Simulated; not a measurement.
**Run report: K₃SbO₄, field-gradient calculation**

The run: field-gradient calculation of K₃SbO₄ (P2/c, 16 atoms in the cell). Method and program: DFT, r2SCAN, plane-wave PAW, default files, scalar-relativistic, no spin polarisation.

The structure derives from a Materials Project entry. It belongs to a series of runs on one base structure; here: functional r2SCAN. Figures and captions count atoms from 1; the log counts them from 0 in places.

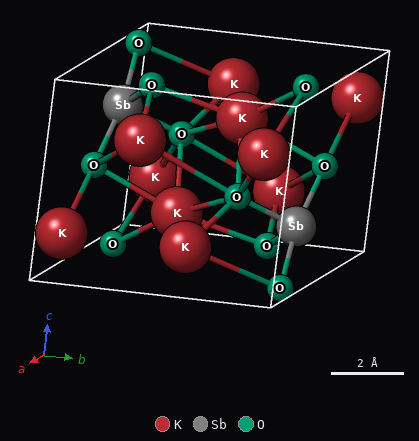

Fig. 1: The structure as given in the input (ball-and-stick view of the cell of the calculation, seen slightly off an axis).

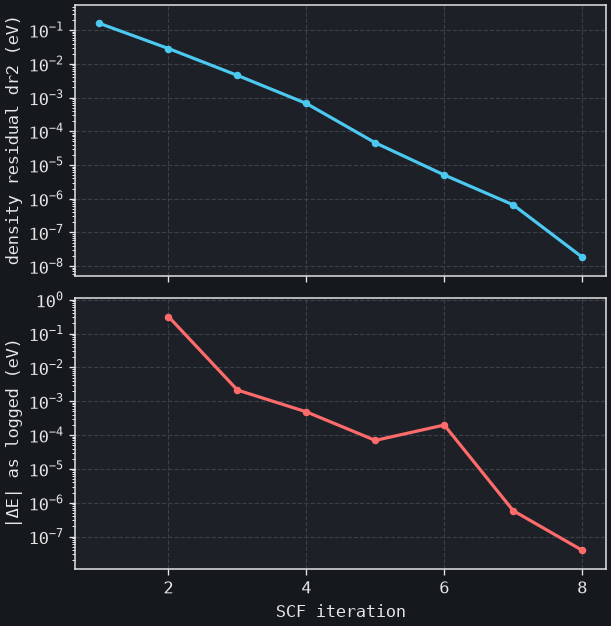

Fig. 2: Convergence of the self-consistent field: density residual dr2 and size of the energy change against the SCF iteration. The residual falls at every step.

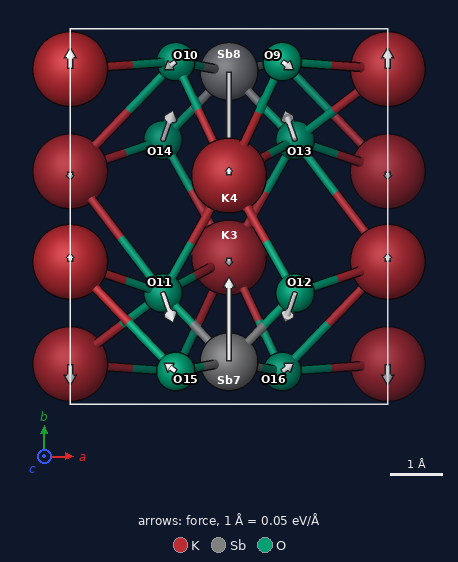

Fig. 3: Forces on the atoms as white arrows (ball-and-stick view of the cell of the calculation, along the c axis; atoms are numbered from 1 in the order of the input). The largest act on Sb7, Sb8 (0.08 eV/Å); O11, O12, O13, O14 (0.04 eV/Å). The geometry is not a stationary point of this energy.

The input that produced these results follows, with the program's output.

The input:
```yaml
crystal:
  lattice:
    - [6.5598056246, 0.0, 0.0]
    - [0.0, 7.35823348, 0.0]
    - [-1.7977469222, 0.0, 5.3756712961]
  atoms:
    - { symbol: K, position: [0.0, 0.37954329, 0.75] }
    - { symbol: K, position: [0.0, 0.62045671, 0.25] }
    - { symbol: K, position: [0.5, 0.39088812, 0.25] }
    - { symbol: K, position: [0.5, 0.60911188, 0.75] }
    - { symbol: K, position: [0.0, 0.10738469, 0.25] }
    - { symbol: K, position: [0.0, 0.89261531, 0.75] }
    - { symbol: Sb, position: [0.5, 0.11346338, 0.75] }
    - { symbol: Sb, position: [0.5, 0.88653662, 0.25] }
    - { symbol: O, position: [0.66773408, 0.91254346, 0.99342353] }
    - { symbol: O, position: [0.33226592, 0.91254346, 0.50657647] }
    - { symbol: O, position: [0.29196572, 0.29607566, 0.56970146] }
    - { symbol: O, position: [0.70803428, 0.29607566, 0.93029854] }
    - { symbol: O, position: [0.70803428, 0.70392434, 0.43029854] }
    - { symbol: O, position: [0.29196572, 0.70392434, 0.06970146] }
    - { symbol: O, position: [0.33226592, 0.08745654, 0.00657647] }
    - { symbol: O, position: [0.66773408, 0.08745654, 0.49342353] }
kpoints:
  mp_grid: { grid: [4, 3, 4] }
scf:
  occupations: { method: fermi_dirac, width: 0.02 }
hamiltonian:
  xc: r2scan
  pseudopotentials: { kind: paw }
output:
  forces: true
  stress: true
  populations: true
  efg:
    quadrupole_moments_barn: { K: 0.0603, Sb: -0.543, O: -0.02558 }
    contact_densities: true
```

Run as:
```bash
dft run input.yaml --threads 1 --pin off --max-ram 3072MiB --backend cpu --events-out ev --progress --plain --runs-dir out
```

What the program printed:
```
Sb: output.efg is read without spin–orbit coupling, which moves field gradients at and beside such atoms by some per cent and up to a factor of two; PAW files take it under magnetization.noncollinear and magnetization.spin_orbit
Engine: dft, aarch64-unknown-linux-gnu
Pseudopotentials: kind: paw
Pseudopotential: K, paw, valence charge 9, recommended cutoff 500 eV (meta_gga), K.paw
Pseudopotential: Sb, paw, valence charge 15, recommended cutoff 500 eV (meta_gga), Sb.paw
Pseudopotential: O, paw, valence charge 6, recommended cutoff 500 eV (meta_gga), O.paw
Functional definition: r2SCAN
  parameter k0 = 0.174
  parameter k1 = 0.065
  parameter a1 = 4.9479
  exchange = r2scan_x(k0 = k0, k1 = k1, a1 = a1)
  correlation = r2scan_c
Crystal: 16 atoms, lattice volume = 259.476 Å³
Basis set: ecut = 500 eV, 6593 PW (Γ), exchange–correlation on 192×216×180 points (64 copies of the dense FFT grid, shifted against one another)
Bands: 82, of which v1, the nominal top of the filled ones, is band 66 counted from 1 (65 counted from 0)
Symmetry: 4 space group operations
Space group: P2/c (ITA 13), of the structure as read, at distance tolerance 6.4e-5 Å
k-points: 20 of 48
Non-local potential: K, projectors of the file, l = 0: 3, l = 1: 2, l = 2: 2
Non-local potential: Sb, projectors of the file, l = 0: 2, l = 1: 2, l = 2: 2, l = 3: 2
Non-local potential: O, projectors of the file, l = 0: 2, l = 1: 2, l = 2: 1
PAW form: soft (Blöchl's): semilocal exchange-correlation on the pseudo side does not see the compensation charge
PAW frozen core: K, regenerated for the run's functional (the file was generated under x = pbe(κ = 0.804, μ = 0.2195149727645171), c = pbe(β = 0.06672455060314922))
PAW frozen core: Sb, regenerated for the run's functional (the file was generated under x = pbe(κ = 0.804, μ = 0.2195149727645171), c = pbe(β = 0.06672455060314922))
PAW frozen core: O, regenerated for the run's functional (the file was generated under x = pbe(κ = 0.804, μ = 0.2195149727645171), c = pbe(β = 0.06672455060314922))
PAW one-centre angular grid: K, 302 points (default); XC on 160 Gauss nodes
PAW one-centre angular grid: Sb, 590 points (default); XC on 160 Gauss nodes
PAW one-centre angular grid: O, 302 points (default); XC on 160 Gauss nodes
Initial density: superposition of atomic densities (neutral atoms: chi_scale 0, normalization atom), corrected by the library's trained network
Initial wavefunctions: pseudopotential atomic-orbital guess
Functional: x = r2scan, c = r2scan; τ floored in thin density (d = 2e-4 eV/Å³)
SCF iter   1: F=—  HF=-26807.928981 eV  |F-HF|=—  |Δ(HF+E_count)|=         —  Δρ=7.83e-3  dr2=1.58e-1  dr2_τ=4.86e-1  ethr=1.77e-3  ⟨swp⟩=6.7  Hψ=7176  notcnv=0  defer=86
preconditioner: auto → Resta (q_TF=auto, 2.438 Å⁻¹)  ε∞=3.2  [insulator: Δε(μ)=2.845 eV  Ē_g=15.413 eV  σ=0.020 eV  W_gap=1.00  n_scr=60 (ndim 8)  ℏωp=23.1 eV  f_vac=0.077  D(μ)=0.00/eV (n_scr^D=0)  ε∞_Penn≈3.2]
SCF iter   2: F=—  HF=-26808.246237 eV  |F-HF|=—  |Δ(HF+E_count)|=   3.17e-1  Δρ=4.47e-3  dr2=2.84e-2  dr2_τ=3.55e-3  ethr=1.20e-4  ⟨swp⟩=3.0  Hψ=3061  notcnv=0  defer=223
SCF iter   3: F=—  HF=-26808.244094 eV  |F-HF|=—  |Δ(HF+E_count)|=   2.14e-3  Δρ=1.49e-3  dr2=4.54e-3  dr2_τ=6.00e-4  ethr=2.15e-5  ⟨swp⟩=2.0  Hψ=1954  notcnv=0  defer=223
SCF iter   4: F=—  HF=-26808.243608 eV  |F-HF|=—  |Δ(HF+E_count)|=   4.85e-4  Δρ=5.56e-4  dr2=6.67e-4  dr2_τ=1.30e-4  ethr=3.44e-6  ⟨swp⟩=2.0  Hψ=2424  notcnv=0  defer=223
SCF iter   5: F=—  HF=-26808.243539 eV  |F-HF|=—  |Δ(HF+E_count)|=   6.95e-5  Δρ=1.45e-4  dr2=4.54e-5  dr2_τ=5.89e-6  ethr=5.05e-7  ⟨swp⟩=2.0  Hψ=2402  notcnv=0  defer=223
SCF iter   6: F=—  HF=-26808.243737 eV  |F-HF|=—  |Δ(HF+E_count)|=   1.98e-4  Δρ=3.86e-5  dr2=5.05e-6  dr2_τ=4.30e-7  ethr=3.44e-8  ⟨swp⟩=2.0  Hψ=2257  notcnv=0  defer=223
SCF iter   7: F=—  HF=-26808.243737 eV  |F-HF|=—  |Δ(HF+E_count)|=   5.82e-7  Δρ=1.42e-5  dr2=6.56e-7  dr2_τ=3.00e-8  ethr=3.83e-9  ⟨swp⟩=2.0  Hψ=2737  notcnv=0  defer=223
SCF iter   8: F=-26808.243737 eV  HF=-26808.243737 eV  |F-HF|=7.82e-10  |Δ(HF+E_count)|=   3.94e-8  Δρ=2.57e-6  dr2=1.85e-8  dr2_τ=1.36e-9  ethr=7.58e-11  ⟨swp⟩=13.2  Hψ=8922  notcnv=0
SCF 1 converged in 8 iterations: F = -26808.243737 eV  dr2 = 1.85e-8
  greatest PAW one-centre occupation: 0.995 electrons in one spin orbital (limit 2), on the Sb atom at site 7 (counted from 0), in its partial waves of l = 2
SCF converged after 8 iterations
Free energy (F): -26808.243737 eV
Harris-Foulkes:  -26808.243737 eV  (|F-HF|=7.82e-10)
Internal energy: -26808.243737 eV  (E = F + TS)
E sigma→0 (E₀):  -26808.243737 eV
Fermi energy:    7.482981 eV
--- Per-component energies (eV) ---
  E_band       = -941.902476
  E_kinetic    = 3363.255534
  E_local      = -10387.177757  (includes V_loc(G=0)·N_el)
  E_nonlocal   = 1198.780841
  E_hartree    = 4208.777683
  E_xc         = -1652.840190
  E_vxc        = -2179.297231  (∫ρ·V_xc dr)
  E_paw        = -15228.876683  (= ΣΔE_a)
  E_vpaw       = -1490.110569  (= ΣTr[D̂ρ^β])
  E_aug_tail   = 0.008099  (compensation charges beyond the density's cutoff)
  E_vtau       = 135.077345  (kinetic-family band-sum trace: ∫τ·v_τ [+ j·A + Jᵃ·Aᵃ] dr)
  E_ewald      = -8309.750700
  E_core_change = -0.420564  (= ΣΔE_core)
  E_smearing   = -0.000000  (= −TS)
  E_closure    = 0.000000  (closes the sum)
  Σ components = -26808.243737   (vs F -26808.243737, Δ=0.00e0)
--- Forces (eV/Å), atoms counted from 1 ---
  atom   1  K     -0.00000000     0.00940543     0.00000000
  atom   2  K      0.00000000    -0.00940543    -0.00000000
  atom   3  K      0.00000000    -0.00938683    -0.00000000
  atom   4  K     -0.00000000     0.00938683     0.00000000
  atom   5  K      0.00000000    -0.02251625    -0.00000000
  atom   6  K     -0.00000000     0.02251625     0.00000000
  atom   7  Sb    -0.00000000     0.08440860     0.00000000
  atom   8  Sb     0.00000000    -0.08440860    -0.00000000
  atom   9  O      0.01018797    -0.00865381     0.00742465
  atom  10  O     -0.01018797    -0.00865381    -0.00742465
  atom  11  O      0.00162351    -0.02986655     0.02782481
  atom  12  O     -0.00162351    -0.02986655    -0.02782481
  atom  13  O     -0.00162351     0.02986655    -0.02782481
  atom  14  O      0.00162351     0.02986655     0.02782481
  atom  15  O     -0.01018797     0.00865381    -0.00742465
  atom  16  O      0.01018797     0.00865381     0.00742465
  max |Σ_I F_I| component: 1.73e-18 eV/Å
--- Stress (GPa, compression-positive) ---
       -0.191952       0.000000      -0.037685
        0.000000      -0.019254       0.000000
       -0.037675       0.000000       0.000376
  P = ⅓ Tr σ = -0.0703 GPa (-0.703 kbar)
--- PAW observables at the nuclei: V_zz in 10²¹ V/m², potentials from the cell's mean, atoms counted from 1 ---
  atom   1  K  V_zz =    -7.609480   η = 0.2426   by run symmetry: allowed   C_q = -11.0950 MHz
            electrostatic potential = -2066.154558 V   contact ρ = 34723.697935 e/Å³
  atom   2  K  V_zz =    -7.609480   η = 0.2426   by run symmetry: allowed   C_q = -11.0950 MHz
            electrostatic potential = -2066.154558 V   contact ρ = 34723.697935 e/Å³
  atom   3  K  V_zz =    +4.471236   η = 0.9887   by run symmetry: allowed   C_q = +6.5193 MHz
            electrostatic potential = -2067.725230 V   contact ρ = 34724.067021 e/Å³
  atom   4  K  V_zz =    +4.471236   η = 0.9887   by run symmetry: allowed   C_q = +6.5193 MHz
            electrostatic potential = -2067.725230 V   contact ρ = 34724.067021 e/Å³
  atom   5  K  V_zz =    -7.456287   η = 0.3587   by run symmetry: allowed   C_q = -10.8716 MHz
            electrostatic potential = -2067.307589 V   contact ρ = 34723.989576 e/Å³
  atom   6  K  V_zz =    -7.456287   η = 0.3587   by run symmetry: allowed   C_q = -10.8716 MHz
            electrostatic potential = -2067.307589 V   contact ρ = 34723.989576 e/Å³
  atom   7  Sb V_zz =   +10.545299   η = 0.3107   by run symmetry: allowed   C_q = -138.4564 MHz
            electrostatic potential = -8405.900804 V   contact ρ = 1349104.457863 e/Å³
  atom   8  Sb V_zz =   +10.545299   η = 0.3107   by run symmetry: allowed   C_q = -138.4564 MHz
            electrostatic potential = -8405.900804 V   contact ρ = 1349104.457863 e/Å³
  atom   9  O  V_zz =    -8.958924   η = 0.9742   by run symmetry: allowed   C_q = +5.5413 MHz
            electrostatic potential = -623.074894 V   contact ρ = 2153.135518 e/Å³
  atom  10  O  V_zz =    -8.958924   η = 0.9742   by run symmetry: allowed   C_q = +5.5413 MHz
            electrostatic potential = -623.074894 V   contact ρ = 2153.135518 e/Å³
  atom  11  O  V_zz =   +11.294917   η = 0.0979   by run symmetry: allowed   C_q = -6.9862 MHz
            electrostatic potential = -623.922649 V   contact ρ = 2152.535375 e/Å³
  atom  12  O  V_zz =   +11.294917   η = 0.0979   by run symmetry: allowed   C_q = -6.9862 MHz
            electrostatic potential = -623.922649 V   contact ρ = 2152.535375 e/Å³
  atom  13  O  V_zz =   +11.294917   η = 0.0979   by run symmetry: allowed   C_q = -6.9862 MHz
            electrostatic potential = -623.922649 V   contact ρ = 2152.535375 e/Å³
  atom  14  O  V_zz =   +11.294917   η = 0.0979   by run symmetry: allowed   C_q = -6.9862 MHz
            electrostatic potential = -623.922649 V   contact ρ = 2152.535375 e/Å³
  atom  15  O  V_zz =    -8.958924   η = 0.9742   by run symmetry: allowed   C_q = +5.5413 MHz
            electrostatic potential = -623.074894 V   contact ρ = 2153.135518 e/Å³
  atom  16  O  V_zz =    -8.958924   η = 0.9742   by run symmetry: allowed   C_q = +5.5413 MHz
            electrostatic potential = -623.074894 V   contact ρ = 2153.135518 e/Å³
--- Band table (eV; the first three rows and the last of 20) ---
  k-point 0: bands = ["-24.2765", "-24.1883", "-23.2652", "-23.1507", "-22.8488", "-22.8047", "-22.7489", "-22.7372", "-22.7286", "-22.7256", "-22.6409", "-22.6172", "-22.5898", "-22.5897", "-22.5364", "-22.5225", "-13.0093", "-11.7693", "-11.4944", "-11.3837", "-10.7419", "-10.7078", "-10.3903", "-10.2656", "-7.3605", "-7.1422", "-7.0492", "-7.0229", "-6.7582", "-6.6199", "-6.4350", "-6.1368", "-5.9689", "-5.9095", "-5.8512", "-5.7415", "-5.6914", "-5.6032", "-5.5696", "-5.4857", "-5.3131", "-5.2641", "-2.0760", "-0.0557", "1.5375", "2.3029", "2.3198", "2.3877", "2.7305", "3.8642", "4.0739", "4.0963", "4.5856", "5.0036", "5.0212", "5.1060", "5.2285", "5.2538", "5.3992", "5.5227", "5.5400", "5.6057", "5.7402", "5.7612", "5.9858", "6.0094", "8.8070", "11.0986", "11.7596", "11.9735", "13.0295", "13.1304", "13.5370", "13.5641", "13.8771", "13.9273", "13.9506", "14.1775", "14.6445", "14.7672", "14.8033", "14.9257"]
  k-point 1: bands = ["-24.2631", "-24.2007", "-23.2486", "-23.1674", "-22.8351", "-22.8148", "-22.7656", "-22.7428", "-22.7276", "-22.7065", "-22.6408", "-22.6253", "-22.5879", "-22.5856", "-22.5348", "-22.5247", "-12.8824", "-12.0494", "-11.4177", "-11.3411", "-10.8114", "-10.7456", "-10.3169", "-10.2356", "-7.3319", "-7.2189", "-7.0163", "-6.9835", "-6.7326", "-6.6279", "-6.3704", "-6.1495", "-5.9417", "-5.8790", "-5.8748", "-5.7340", "-5.6900", "-5.6714", "-5.5985", "-5.5092", "-5.3054", "-5.2802", "-1.7677", "-0.3444", "1.6194", "2.0866", "2.2387", "2.4375", "3.0726", "3.5289", "4.0541", "4.3343", "4.7851", "4.8600", "4.9765", "5.0597", "5.1077", "5.1829", "5.4113", "5.5292", "5.5686", "5.6386", "5.6864", "5.7966", "5.9643", "5.9752", "9.5452", "11.2108", "11.8952", "11.9164", "12.7328", "12.8387", "13.3947", "13.6744", "13.7118", "13.8320", "13.9864", "14.1717", "14.3119", "14.5399", "14.9286", "15.1593"]
  k-point 2: bands = ["-24.2315", "-24.2315", "-23.2081", "-23.2081", "-22.8186", "-22.8186", "-22.7717", "-22.7717", "-22.7045", "-22.7045", "-22.6375", "-22.6375", "-22.5840", "-22.5840", "-22.5300", "-22.5300", "-12.5247", "-12.5247", "-11.3248", "-11.3248", "-10.8326", "-10.8326", "-10.2377", "-10.2377", "-7.2898", "-7.2898", "-6.9607", "-6.9607", "-6.6770", "-6.6770", "-6.2563", "-6.2563", "-5.8979", "-5.8979", "-5.7863", "-5.7863", "-5.6932", "-5.6932", "-5.5939", "-5.5939", "-5.2973", "-5.2973", "-1.0452", "-1.0452", "1.8323", "1.8323", "2.2992", "2.2992", "3.3766", "3.3766", "4.1919", "4.1919", "4.8010", "4.8010", "5.0317", "5.0317", "5.0757", "5.0757", "5.4216", "5.4216", "5.5987", "5.5987", "5.7963", "5.7963", "5.9844", "5.9844", "10.8372", "10.8372", "11.9803", "11.9803", "12.3580", "12.3580", "13.5003", "13.5003", "13.6488", "13.6488", "14.0815", "14.0815", "14.4345", "14.4345", "14.8311", "14.8311"]
  k-point 19: bands = ["-24.2314", "-24.2314", "-23.2095", "-23.2095", "-22.8102", "-22.8102", "-22.7803", "-22.7803", "-22.7031", "-22.7031", "-22.6371", "-22.6371", "-22.5840", "-22.5840", "-22.5299", "-22.5299", "-12.5399", "-12.5399", "-11.3414", "-11.3414", "-10.8497", "-10.8497", "-10.1536", "-10.1536", "-7.3027", "-7.3027", "-6.9614", "-6.9614", "-6.7213", "-6.7213", "-6.2706", "-6.2706", "-5.9166", "-5.9166", "-5.7511", "-5.7511", "-5.6818", "-5.6818", "-5.5905", "-5.5905", "-5.3034", "-5.3034", "-1.0220", "-1.0220", "1.8704", "1.8704", "2.2947", "2.2947", "3.4027", "3.4027", "4.1781", "4.1781", "4.6620", "4.6620", "5.0033", "5.0033", "5.1539", "5.1539", "5.3083", "5.3083", "5.5963", "5.5963", "5.8987", "5.8987", "6.0237", "6.0237", "10.7428", "10.7428", "11.9259", "11.9259", "12.6922", "12.6922", "13.2026", "13.2026", "13.5514", "13.5514", "13.9207", "13.9207", "14.2760", "14.2760", "15.1450", "15.1450"]
--- Löwdin populations: 16 sites ---
  site symbol       q [e]
     0      K      8.1469
     1      K      8.1469
     2      K      8.1826
     3      K      8.1826
     4      K      8.1739
     5      K      8.1739
     6     Sb     12.8169
     7     Sb     12.8169
     8      O      6.9833
     9      O      6.9833
    10      O      7.1185
    11      O      7.1185
    12      O      7.1185
    13      O      7.1185
    14      O      6.9833
    15      O      6.9833
  spilling = 0.007214 (of n_electrons = 132.000000)
```

File populations.tsv:
```
# site	symbol	l	j	q
# orbitals = lowdin
# n_electrons = 132.000000
# spilling = 0.007214
0	K	0_3S	-	1.964812
0	K	0_4S	-	0.209788
0	K	1_3P	-	5.972328
1	K	0_3S	-	1.964812
1	K	0_4S	-	0.209788
1	K	1_3P	-	5.972328
2	K	0_3S	-	1.969371
2	K	0_4S	-	0.238673
2	K	1_3P	-	5.974599
3	K	0_3S	-	1.969371
3	K	0_4S	-	0.238673
3	K	1_3P	-	5.974599
4	K	0_3S	-	1.967560
4	K	0_4S	-	0.232096
4	K	1_3P	-	5.974269
5	K	0_3S	-	1.967560
5	K	0_4S	-	0.232096
5	K	1_3P	-	5.974269
6	Sb	0_5S	-	1.034514
6	Sb	1_5P	-	1.786229
6	Sb	2_4D	-	9.996115
7	Sb	0_5S	-	1.034514
7	Sb	1_5P	-	1.786229
7	Sb	2_4D	-	9.996115
8	O	0_2S	-	1.812124
8	O	1_2P	-	5.171155
9	O	0_2S	-	1.812124
9	O	1_2P	-	5.171155
10	O	0_2S	-	1.824213
10	O	1_2P	-	5.294270
11	O	0_2S	-	1.824213
11	O	1_2P	-	5.294270
12	O	0_2S	-	1.824213
12	O	1_2P	-	5.294270
13	O	0_2S	-	1.824213
13	O	1_2P	-	5.294270
14	O	0_2S	-	1.812124
14	O	1_2P	-	5.171155
15	O	0_2S	-	1.812124
15	O	1_2P	-	5.171155
```

Key numbers:

| quantity | value |
| --- | --- |
| outcome | converged |
| space group (tolerance 0.01 Å) | P2/c (13) |
| electrons treated | 132 |
| free energy | −26808.2437 eV |
| Fermi energy | 7.483 eV |
| gap on the k-point mesh | 2.69 eV |
| pressure | −0.07 GPa |
| field gradient V_zz (10²¹ V/m²) | K −7.61, K −7.61, K 4.47, K 4.47, K −7.46, K −7.46, Sb 10.55, Sb 10.55 (the first 8 of 16 sites) |
| largest force (length of the vector) | 0.084 eV/Å |
| hardware | 1 thread of an Arm (aarch64) CPU, shared host |
| wall time | 93 s |
| peak memory | 1.1 GiB |

The program warns: the field gradients leave out spin–orbit coupling.
